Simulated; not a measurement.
# Where Ag_Si puts its levels in the gap of SiC (P6_3mc)

Charge states of Ag_Si in SiC (P6_3mc), set against the band edges. Model: a cell of 108 host atoms with 1 Si taken out and 1 Ag put in.

Program: an electronic-structure code. Level of theory: place-levels on r2SCAN runs: charge-transition levels and formation energies with image-charge correction and potential alignment at the atomic sites; PAW set soft_1. Results are calculated unless marked as measured.

**What experiment says.**

For SiC, 6H (bulk crystal, literature), “Charge spill-out and work function of few-layer graphene on SiC(0001)” (2018, arxiv:1806.04908) quotes earlier work: band gap (indirect gap, experimental literature value) 3.03 eV [Literature value cited in passing in the theory part; temperature and measurement method …].

## 1. Starting point

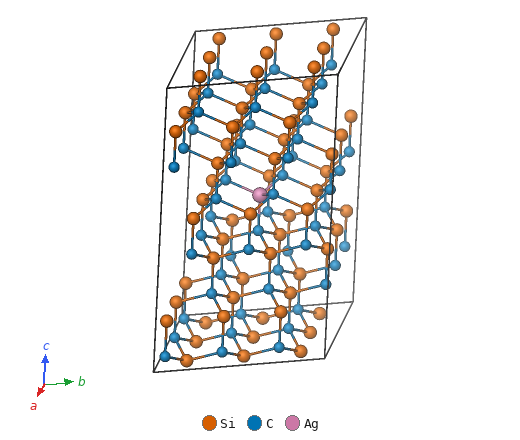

The starting structure, seen slightly off an axis (silicon orange, carbon blue, silver pink). Some periodic images of atoms are drawn too.

The cell holds 108 atoms: 53 Si, 54 C and 1 Ag. Its edges and angles: a = 9.236 Å, b = 9.236 Å, c = 15.108 Å, α = 90.0°, β = 90.0°, γ = 120.0°. It derives from SiC (space group P6_3mc). Nearest the centre at fractional (0.667, 0.667, 0.500): Ag101 at 0.00 Å, C71 at 1.89 Å, C107 at 1.89 Å, C59 at 1.89 Å, C104 at 1.89 Å, Si77 at 3.08 Å, Si53 at 3.08 Å, Si5 at 3.08 Å.

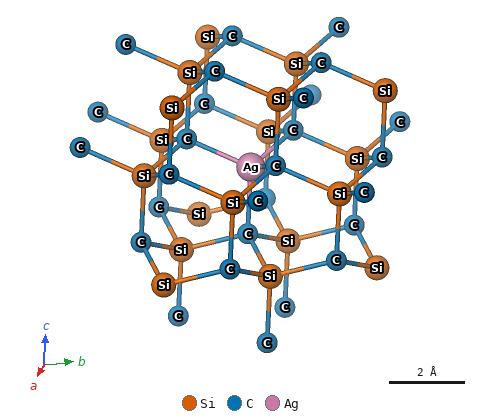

The atoms within 5 Å of the centre.

Known beforehand: the electronic dielectric constant, (7.09, 7.09, 7.35), and the static one, (10.43, 10.43, 10.95), computed on the host (DFPT, PBEsol, on the r2SCAN cell), and a cell off the functional's own equilibrium shifts the ionic part.

The cell's shortest repeat is 9.2 Å.

## 2. Charge states

Levels follow from differences of total energies between charge states, each relaxed by itself.

Each atom starts 0.05 Å or so off its site in a random direction: a symmetric start keeps its symmetry, and would miss off-centre moves and Jahn–Teller distortions. Forces are taken at one point at (¼, ¼, ¼). The cell holds 1 electron more than the neutral one, with a uniform background that keeps it neutral on the whole.

The sampling was tested on the host first: at the k-points planned (1x1x1 shifted 0.25 0.25 0.25) its energy lies -0.041 eV an atom from the dense-mesh value, a large miss, so this sampling is coarse for the host.

One of the inputs; charge, spin and start change from state to state.

File qm1.relax/input.yaml:

```yaml
crystal:
  lattice:
    - [9.23599493, 0.0, 0.0]
    - [-4.61799746, 7.99860624, 0.0]
    - [0.0, 0.0, 15.1078644]
  atoms:
    - { symbol: Si, position: [0.11111111, 0.22222222, 0.8329854] }
    - { symbol: Si, position: [0.22222222, 0.11111111, 0.3329854] }
[... 2 atom lines left out ...]
    - { symbol: Si, position: [0.0, 0.0, 0.49972248] }
[... 17 atom lines left out ...]
    - { symbol: C, position: [0.22222222, 0.44444444, 0.54152848] }
[... 5 atom lines left out ...]
    - { symbol: Si, position: [0.0, 0.66666667, 0.49972248] }
[... 20 atom lines left out ...]
    - { symbol: Si, position: [0.55555556, 0.44444444, 0.3329854] }
    - { symbol: Si, position: [0.55555556, 0.44444444, 0.66650102] }
[... 1 atom line left out ...]
    - { symbol: Si, position: [0.33333333, 0.33333333, 0.49972248] }
[... 5 atom lines left out ...]
    - { symbol: C, position: [0.55555556, 0.44444444, 0.54152848] }
[... 2 atom lines left out ...]
    - { symbol: Si, position: [0.55555556, 0.77777778, 0.3329854] }
    - { symbol: Si, position: [0.55555556, 0.77777778, 0.66650102] }
[... 1 atom line left out ...]
    - { symbol: Si, position: [0.33333333, 0.66666667, 0.49972248] }
[... 5 atom lines left out ...]
    - { symbol: C, position: [0.55555556, 0.77777778, 0.54152848] }
[... 5 atom lines left out ...]
    - { symbol: Si, position: [0.66666667, 0.0, 0.49972248] }
[... 5 atom lines left out ...]
    - { symbol: C, position: [0.88888889, 0.11111111, 0.54152848] }
[... 5 atom lines left out ...]
    - { symbol: Si, position: [0.66666667, 0.33333333, 0.49972248] }
[... 5 atom lines left out ...]
    - { symbol: C, position: [0.88888889, 0.44444444, 0.54152848] }
[... 2 atom lines left out ...]
    - { symbol: Si, position: [0.88888889, 0.77777778, 0.3329854] }
    - { symbol: Si, position: [0.88888889, 0.77777778, 0.66650102] }
[... 1 atom line left out ...]
    - { symbol: Ag, position: [0.66666667, 0.66666667, 0.49972248] }
[... 2 atom lines left out ...]
    - { symbol: C, position: [0.66666667, 0.66666667, 0.37436694] }
[... 2 atom lines left out ...]
    - { symbol: C, position: [0.88888889, 0.77777778, 0.54152848] }
    - { symbol: C, position: [0.77777778, 0.88888889, 0.04152848] }
  host:
    repeats: [3, 3, 1]
    atoms:
      - { symbol: Si, position: [0.33333333, 0.66666667, 0.8329854] }
      - { symbol: Si, position: [0.66666667, 0.33333333, 0.3329854] }
      # ... 10 more atoms of the perfect host
total_charge: -1
basis:
  ecutwfc: 500
  xc_grid: 2
hamiltonian:
  xc: r2scan
  pseudopotentials: { kind: paw, paw: { folder: soft_1 } }
kpoints:
  mp_grid: { grid: [1, 1, 1], shift: [0.25, 0.25, 0.25] }
scf:
  occupations: { method: fixed }
  max_iter: 80
output:
  forces: true
  charged_corrections:
    epsilon: [7.09, 7.09, 7.35]
    static_epsilon: [10.43, 10.43, 10.95]
    defect_position: [0.666667, 0.666667, 0.499722]
relax:
  f_tol: 0.02
  max_steps: 80
  random_displacement: { amplitude: 0.05, seed: 9252 }
checkpoint:
  write: "../qm1.relax.run"
  compress: false
  write_wavefunctions: true
  write_every: 100000
```

Run with:

```
$ dft run input.yaml --threads 8 --pin off --max-ram 15073MiB --backend cpu --events-out ev --progress --plain --runs-dir out
```

Defect states can disperse in a cell of this size, so the energy is taken again at a 2×2×2 shifted mesh, on the relaxed structure.

The run of this state that the levels use, under r2SCAN:

File qm1.point/input.yaml:

```yaml
crystal:
  checkpoint: "../qm1.relax.run"
  host: checkpoint
total_charge: -1
basis:
  ecutwfc: 500
  xc_grid: 2
hamiltonian:
  xc: r2scan
  pseudopotentials: { kind: paw, paw: { folder: soft_1 } }
kpoints:
  mp_grid: { grid: [2, 2, 2], shift: [0.5, 0.5, 0.5] }
scf:
  occupations: { method: fermi_dirac, width: 0.01 }
  max_iter: 80
output:
  forces: true
  eigenvalues: true
  charged_corrections:
    epsilon: [7.09, 7.09, 7.35]
    static_epsilon: [10.43, 10.43, 10.95]
    defect_position: [0.666667, 0.666667, 0.499722]
  eigenstates: { localisation: true }
  populations: true
  band_densities: [{ bands: [v1, v1] }, { bands: [c1, c1] }]
  write_density: true
  write_potential: true
  volumetric_format: npy
checkpoint:
  read: "../qm1.relax.run"
  write: "../qm1.point.run"
  compress: false
  write_wavefunctions: false
  write_every: 100000
```

Relaxations under r2SCAN at one point at (¼, ¼, ¼); times on 8 threads of Arm Neoverse V2, shared host:

| charge | moment (μB) | occupations | outcome | steps | largest displacement against the far atoms (Å) | time |
| --- | --- | --- | --- | --- | --- | --- |
| −1 | 0 | fixed | converged | 8 | 0.26 | 2.3 min |
| 0 | 1 | fixed | converged | 6 | 0.25 | 3.9 min |
| +1 | 0 | fixed | converged | 8 | 0.25 | 2.2 min |
| −1 | 2 | fixed | converged | 7 | 0.25 | 4.1 min |
| +1 | 2 | fixed | converged | 5 | 0.24 | 3.2 min |

Single points under r2SCAN at a 2×2×2 shifted mesh; times on 8 threads of Arm Neoverse V2, shared host:

| charge | moment (μB) | occupations | outcome | time |
| --- | --- | --- | --- | --- |
| −1 | 0 | fermi-dirac | converged | 1.8 min |
| 0 | 1 | fermi-dirac | converged | 3.8 min |
| +1 | 0 | fermi-dirac | converged | 1.8 min |
| −1 | 2 | fermi-dirac | converged | 4.1 min |
| +1 | 2 | fermi-dirac | converged | 3.9 min |

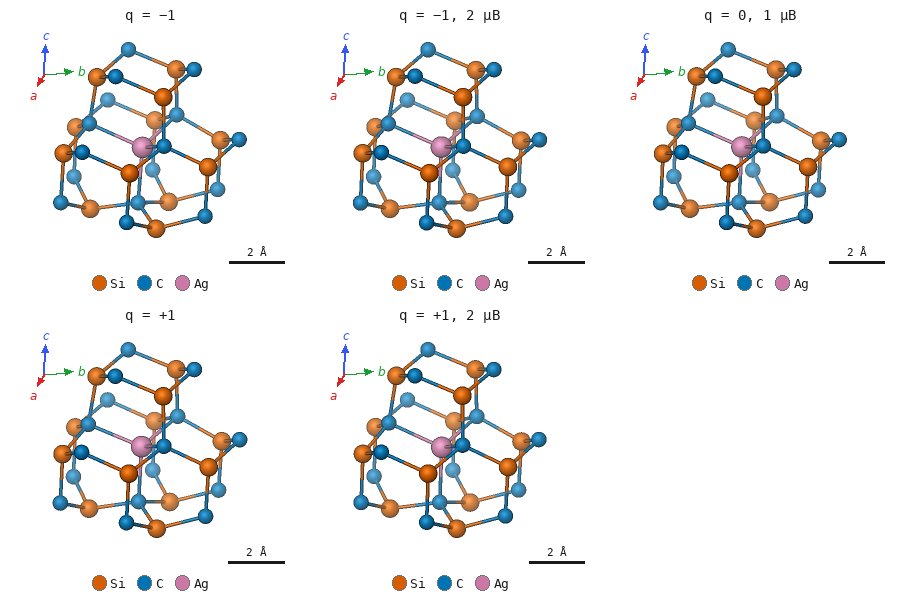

The structures near the centre after relaxation with r2SCAN, by charge.

Distances (Å) from Ag101 to the nearest atoms after relaxation with r2SCAN:

| charge | moment (μB) | 1. | 2. | 3. | 4. | 5. | 6. |
| --- | --- | --- | --- | --- | --- | --- | --- |
| −1 | 0 | C 2.10 | C 2.12 | C 2.13 | C 2.13 | Si 3.03 | Si 3.05 |
| −1 | 2 | C 2.11 | C 2.11 | C 2.14 | C 2.15 | Si 3.04 | Si 3.05 |
| 0 | 1 | C 2.11 | C 2.12 | C 2.13 | C 2.13 | Si 3.07 | Si 3.08 |
| +1 | 0 | C 2.10 | C 2.11 | C 2.12 | C 2.14 | Si 3.05 | Si 3.07 |
| +1 | 2 | C 2.11 | C 2.12 | C 2.12 | C 2.13 | Si 3.09 | Si 3.09 |

## 3. Levels against the band edges, r2SCAN

A charged cell interacts with its images and the background, and its potential has another zero than the host's. place-levels removes the first by a point-charge model, screened by the static dielectric constant since the ions have relaxed around the charge, and the second by comparing potentials at atoms far from the defect.

The host is a run of the defect-free crystal in the same cutoffs, grids and k-points, so that basis and sampling errors cancel in part in the differences. The host is run in a cell of 12 atoms on a matching mesh. Its band edges are searched through the zone by a band path, so the gap is smaller than, or equal to, that on the mesh. Chemical potentials are energies per atom of Si (diamond) and Ag (fcc), run with the same functional and cutoff.

File levels.point.yaml:

```yaml
host:
  run: host.point.run
states: [qm1.point.run, q0_M1.point.run, qp1.point.run, qm1_M2.point.run, qp1_M2.point.run]
geometry_from:
  qm1.point.run: qm1.relax.run
  q0_M1.point.run: q0_M1.relax.run
  qp1.point.run: qp1.relax.run
  qm1_M2.point.run: qm1_M2.relax.run
  qp1_M2.point.run: qp1_M2.relax.run
  host.point.run: host.relax.run
chemical_potentials:
  Si:
    energy: -639.06578
    dataset: <sha256 of the dataset>
  Ag:
    energy: -7604.007073
    dataset: "<sha256 of the dataset>"
epsilon: [7.09, 7.09, 7.35]
static_epsilon: [10.43, 10.43, 10.95]
vertical:
  - { from: qm1.point.run, to: qm1.point_neutral.run }
  - { from: qp1.point.run, to: qp1.point_neutral.run }
  - { from: qm1_M2.point.run, to: qm1_M2.point_neutral.run }
  - { from: qp1_M2.point.run, to: qp1_M2.point_neutral.run }
```

Run with:

```
$ dft place-levels levels.point.yaml -- --threads 8 --pin off --max-ram 15073MiB
```

Numbers of over 12 decimals in the logs are rounded to 6 here.

The program printed:

```text
[... repeated set-up lines and file paths are left out, and long positions are rounded to six places ...]
(+1/0) 0.316 eV above the valence edge, 2.053 eV under the conduction edge
(0/-1) 1.049 eV above the valence edge, 1.319 eV under the conduction edge
formation energy of charge +1: +6.669 eV with the Fermi level at the valence edge
formation energy of charge 0: +6.985 eV with the Fermi level at the valence edge
formation energy of charge -1: +8.034 eV with the Fermi level at the valence edge
vertical -1 to 0: no energy, since no alignment is typed
  the change from vertical[0].from (qm1.point.run) to vertical[0].to (qm1.point_neutral.run): by its potential at epsilon [7.09, 7.09, 7.35] it stands at 0.600 0.716 0.492, with an rms radius of about 2.4 Å (1.0 1.2 1.9 Å across the planes of the cell's [...]
vertical +1 to 0: no energy, since no alignment is typed
  the change from vertical[1].from (qp1.point.run) to vertical[1].to (qp1.point_neutral.run): by its potential at epsilon [7.09, 7.09, 7.35] it stands at 0.601 0.757 0.520, with an rms radius of about 2.9 Å (1.7 1.5 1.8 Å across the planes of the cell's [...]
vertical -1 to 0: no energy, since no alignment is typed
  the change from vertical[2].from (qm1_M2.point.run) to vertical[2].to (qm1_M2.point_neutral.run): by its potential at epsilon [7.09, 7.09, 7.35] it stands at 0.639 0.723 0.502, with an rms radius of about 2.5 Å (1.5 1.3 1.5 Å across the planes of the cell's [...]
vertical +1 to 0: no energy, since no alignment is typed
  the change from vertical[3].from (qp1_M2.point.run) to vertical[3].to (qp1_M2.point_neutral.run): by its potential at epsilon [7.09, 7.09, 7.35] it stands at 0.602 0.753 0.519, with an rms radius of about 2.7 Å (1.7 1.5 1.6 Å across the planes of the cell's [...]
  edges by r2scan, gap 2.368 eV; the host is sampled to repeats of 18.47 Å
  the defect's cells are sampled to repeats of 18.47 Å, like sampling
  charge +1: -55099.6390 eV with its correction of +0.277 eV, at epsilon [10.43, 10.43, 10.95], aligned at sites: +0.1101 eV, mean over 73 atomic sites at or beyond 4.62 Å from the host's site at [0.6663, 0.6671, 0.4997] by the defect at [0.6667, 0.6667, [...]
  states[4] (qp1_M2.point.run): levels filled in part (TS 0.001 eV): its energy is of no whole electron's
  charge 0: +0.000 eV for its dipole among its images, +0.000 omitted
  charge -1: -55079.4054 eV with its correction of +0.016 eV, at epsilon [10.43, 10.43, 10.95], aligned at sites: +0.1507 eV, mean over 73 atomic sites at or beyond 4.62 Å from the host's site at [0.6663, 0.6671, 0.4997] by the defect at [0.6667, 0.6667, [...]
  charge +1: states[2] (qp1.point.run) stands 0.088 eV higher, with a moment of 0.00 μB against 2.00
  charge -1: states[0] (qm1.point.run) stands 0.233 eV higher, with a moment of 0.00 μB against 2.00
  states[0] (qm1.point.run): levels filled in part (TS 0.010 eV): its energy is of no whole electron's
  of states[4] (qp1_M2.point.run): it parts from the run at its places by a charge that spreads by about 1.7 Å along one vector (1.4 Å or more is wide), by its potential at epsilon [7.09, 7.09, 7.35], taken for that of held ions (one typed too small widens [...]
  of states[1] (q0_M1.point.run): stability_check_not_made
  of states[3] (qm1_M2.point.run): it parts from the run at its places by a charge that spreads by about 1.5 Å along one vector (1.4 Å or more is wide), by its potential at epsilon [7.09, 7.09, 7.35], taken for that of held ions (one typed too small widens [...]
  of states[2] (qp1.point.run): it parts from the run at its places by a charge that spreads by about 1.7 Å along one vector (1.4 Å or more is wide), by its potential at epsilon [7.09, 7.09, 7.35], taken for that of held ions (one typed too small widens it), [...]
  of states[0] (qm1.point.run): the host's ions (past the first shell or, of a walk that freed a part, those that it held) aren't shown at rest: they stand up to 0.069 Å off their sites, 0.83 of a continuum's relaxation, the totals under the two constants [...]
  vertical[0].from (qm1.point.run): levels filled in part (TS 0.010 eV): its energy is of no whole electron's
  of vertical[0].to (qm1.point_neutral.run): stability_check_not_made
  of vertical[1].from (qp1.point.run): it parts from the run at its places by a charge that spreads by about 1.7 Å along one vector (1.4 Å or more is wide), by its potential at epsilon [7.09, 7.09, 7.35], taken for that of held ions (one typed too small [...]
  of vertical[1].to (qp1.point_neutral.run): stability_check_not_made
  of vertical[2].from (qm1_M2.point.run): its sublattices stand up to 0.0084 Å off the host's, which by the two runs' forces adds about +0.01 eV to its energy against the host's, and moves the band edges: relax the crystal first, and build the cells on it; [...]
  of vertical[2].to (qm1_M2.point_neutral.run): it set out from the moments of a save, which an earlier run chose (saved_moments_taken); stability_check_not_made
  vertical[3].from (qp1_M2.point.run): levels filled in part (TS 0.001 eV): its energy is of no whole electron's
  of vertical[3].from (qp1_M2.point.run): stability_check_not_made; [...]
  of vertical[3].to (qp1_M2.point_neutral.run): it set out from the moments of a save, which an earlier run chose (saved_moments_taken); seeded_moment_not_kept; stability_check_not_made
```

The job ended after 0.72 s (8 threads of Arm Neoverse V2, shared host).

[end of part 1 of 2]

[Logs are printed without paths, hosts, clocks, repeated set-up lines and the standing remarks that a program may print on its own settings, such as how far it seeks lower states.]

[Hosts, paths, dates, database ids (printed as entryN), source tags and the programs' standing remarks are cut or masked in the printed files.]

[Where a table of states has a column of steps, it counts the stored structures, which are thinned; the runs took as many ionic steps or more.]

[A defect's name tells the site on which it was built; relaxed atoms can leave that site.]

[For some hosts the program warned that the k-mesh of the response run may be too coarse for force constants and the static dielectric constant; such warnings are not shown here.]
